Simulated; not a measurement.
# MgH2O2: convergence and level of theory in optics, part 2 of 2

Settings are changed, step by step, from a base run on MgH2O2.

DFT, PBE, plane-wave PAW, default files, scalar-relativistic, independent-particle optical response without local fields.

So far. Step 5 (Spin-orbit coupling): The static polarisability stays at 0.633 Å, the least direct gap goes from 3.36 to 3.35 eV, the onset stays at 3.36 eV and the strongest peak stays at 12.2 eV, at 10 times the base run's time. Step 7 (Uniaxial strain, x +4.0 %): The static polarisability goes from 0.633 to 0.640 Å, the least direct gap goes from 3.36 to 3.39 eV, the onset goes from 3.36 to 3.46 eV and the strongest peak goes from 12.2 to 11.9 eV, at 1.7 times the base run's time.

## Step 8: Functional PBEsol

The cell stays as it is, so only the potential changes with the functional.

This step: DFT, PBEsol, plane-wave PAW, default files, scalar-relativistic, independent-particle optical response without local fields.

Contents of input.yaml:

```yaml
crystal:
  lattice:
    - [3.1848076517, 0.0003461755, 0.0]
    - [1.5927036226, 2.7579512448, 0.0]
    - [0.0, 0.0, 19.0]
  atoms:
    - { symbol: Mg, position: [0.3333, 0.3333, 0.5] }
    - { symbol: O, position: [-1.84933e-05, -1.84933e-05, 0.5544476037] }
    - { symbol: O, position: [0.6666184933, 0.6666184933, 0.4455523963] }
    - { symbol: H, position: [0.999900605, 0.999900605, 0.6051787055] }
    - { symbol: H, position: [0.666699395, 0.666699395, 0.3948212945] }
kpoints:
  mp_grid: { grid: [10, 10, 1] }
scf:
  occupations: { method: fixed }
hamiltonian:
  xc: pbesol
  pseudopotentials: { kind: paw }
output:
  optics:
    e_range: [0, 20]
    de: 0.05
    sigma: 0.1
    nscf_kmesh: { grid: [14, 14, 1] }
    bands: { spectra_wanted_up_to: 20 }
```

Launch:

```
$ dft run input.yaml --threads 4 --pin off --max-ram 8192MiB --backend cpu --events-out ev --progress --plain --runs-dir out
```

Numbers of over 12 decimals in the logs are rounded to 6 here.

Output:

```text
[...]
Crystal: 5 atoms, lattice volume = 166.877 Å³
Basis set: ecut = 420 eV, 3267 PW (Γ)
Bands: 17, of which v1, the nominal top of the filled ones, is band 12 counted from 1 (11 counted from 0)
[...]
k-points: 31 of 100
[...]
SCF 1 converged in 8 iterations: F = -3068.617223 eV  dr2 = 5.19e-12
[...]
SCF converged after 8 iterations
Free energy (F): -3068.617223 eV
[...]
Fermi energy:    -2.726064 eV
[...]
(head of the table of spectra)
# eps_inf(xx yy zz) = 1.429963 1.429945 1.446394
# eps_inf_bands = all
# eps_inf_summed_bands(xx yy zz) = 1.406924 1.406903 1.428355
# eps_inf_completed(xx yy zz) = 1.429963 1.429945 1.446394
# k_sum = mesh_cells
# eps2_relative_error = 0.0014
# eps_inf_relative_error = 0.0044
# f_sum_n_eff(xx yy zz) = 10.417788 10.417427 11.723527 of n_electrons = 24.000000
# f_sum_n_eff_momentum_only(xx yy zz) = 9.620990 9.620467 11.028682
# n_bands = 64
# n_bands_set_by = photon_energy
# valid_up_to_ev = 26.270039
# evaluated_top_ev = 102.950000
# all_electron_strengths = true
# band_completion = completed
# lanczos_steps = 7
# wanted_up_to_ev = 20.000000
# change_inside_cells = 0.0005 (estimated)
```

The job ended after 17 s (4 threads of Arm Neoverse V2, shared host; peak memory 1.1 GiB).

This step gave:

- static polarisability along x: 0.6501 Å
- onset (0.5 % absorbance, or the direct gap if higher): 3.412 eV
- strongest absorbance peak: 12.07 eV
- peak absorbance: 14.07 %
- least direct gap on the mesh: 3.412 eV
- bands summed: 64
- spectra valid up to: 26.27 eV
- program's estimate of the k-sum error in Im epsilon: 0.14 %
- electrons in the f-sum: 10.42

The absorbance of the free sheet has structure finer than the step of the table below, so its rows give means over 1 eV, whole bins alone (the curve runs from 0 to 20 eV). Peaks (eV: height): base run 12.2: 13.2, 12.7: 11.1, 13.7: 10.0, 14.7: 7.33, 17.8: 8.41; functional PBEsol 12.1: 14.0, 12.7: 10.6, 13.6: 10.6, 14.7: 7.28, 17.8: 8.43.

The runs together. Absorbance of the free sheet against photon energy; means over each step:

```tsv
photon energy (eV)	base run (%)	functional PBEsol (%)
2	0	0
3	0.145	0.101
4	0.732	0.779
5	0.694	0.766
6	0.741	0.830
7	1.27	1.35
8	1.24	1.44
9	2.73	2.85
10	3.18	3.42
11	4.67	4.84
12	8.76	9.36
13	8.38	8.20
14	6.28	6.23
15	5.98	5.95
16	5.55	5.35
17	4.06	4.28
18	6.92	6.95
19	5.58	5.42
```

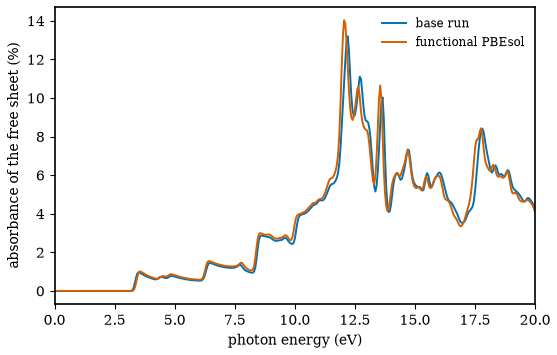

Absorbance of the free sheet, plotted against photon energy.

The static polarisability goes from 0.633 to 0.650 Å, the least direct gap goes from 3.36 to 3.41 eV, the onset goes from 3.36 to 3.41 eV and the strongest peak goes from 12.2 to 12.1 eV, at about the same cost.

## Step 9: The ladder

Missteps, static runs and runs along another axis are left out of this table.

Times are for 4 threads of Arm Neoverse V2, shared host. Results by setting:

```tsv
no.	run	static polarisability along x (Å)	strongest absorbance peak (eV)	least direct gap on the mesh (eV)	onset (0.5 % absorbance, or the direct gap if higher) (eV)	time	memory (GiB)
1	spectrum	0.6335	12.19	3.360	3.360	17 s	1.1
2	biaxial strain, x +4.0 %, y +4.0 %	0.6358	11.64	3.491	3.491	19 s	1.2
3	spin-orbit coupling	0.6334	12.19	3.348	3.356	2.9 min	2.6
4	uniaxial strain, x +4.0 %	0.6397	11.93	3.388	3.460	29 s	1.5
5	functional PBEsol	0.6501	12.07	3.412	3.412	17 s	1.1
```

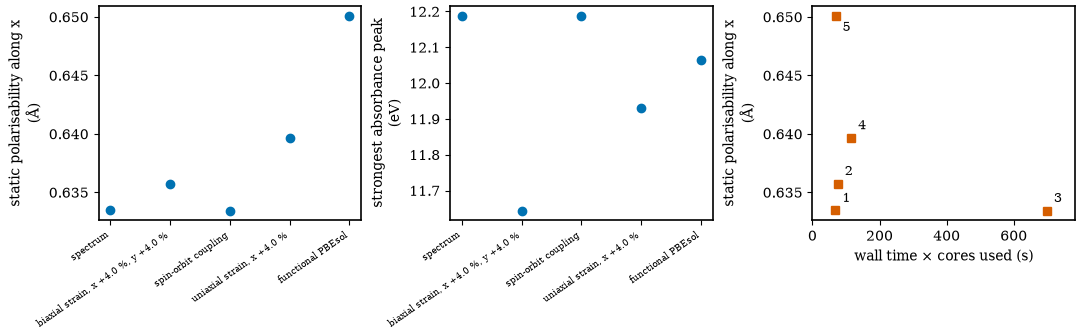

The series as plots; the last panel sets the first result against cost, with the runs numbered as in the table.

## Step 10: What came out

| Property | Result |
| --- | --- |
| static polarisability along x | 0.633 Å |
| onset (0.5 % absorbance, or the direct gap if higher) | 3.36 eV |
| strongest absorbance peak | 12.2 eV |
| peak absorbance | 13.2 % |

The static polarisability, missteps apart, moves most in “functional PBEsol” (+3 %). It changes by under 1 % in “uniaxial strain, x +4.0 %”, “biaxial strain, x +4.0 %, y +4.0 %” and “spin-orbit coupling”. In the base run the highest peak of the absorbance is 13.2 % of normally incident light, at 12.19 eV (E ∥ x, up to 20 eV). Across the runs of step 9 the static polarisability along x runs from 0.633 Å (spin-orbit coupling) to 0.650 Å (functional PBEsol), while the wall time spans a factor of 10. Excitons and phonon-assisted transitions are missing, and so are local fields; PBE gaps are as a rule too small, which pulls the onset down and the polarisability up. In the base run ε includes the program's bounded estimate of what the bands above those summed add. In the base run the cell is 19.0 Å high, and the in-plane polarisability is (ε − 1) times that height over 4π; a run in another cell uses its own height.

[Logs are printed without paths, hosts, clocks, repeated set-up lines and the standing remarks that a program may print on its own settings, such as how far it seeks lower states.]

[Hosts, paths, dates, database ids (printed as entryN), source tags and the programs' standing remarks are cut or masked in the printed files.]
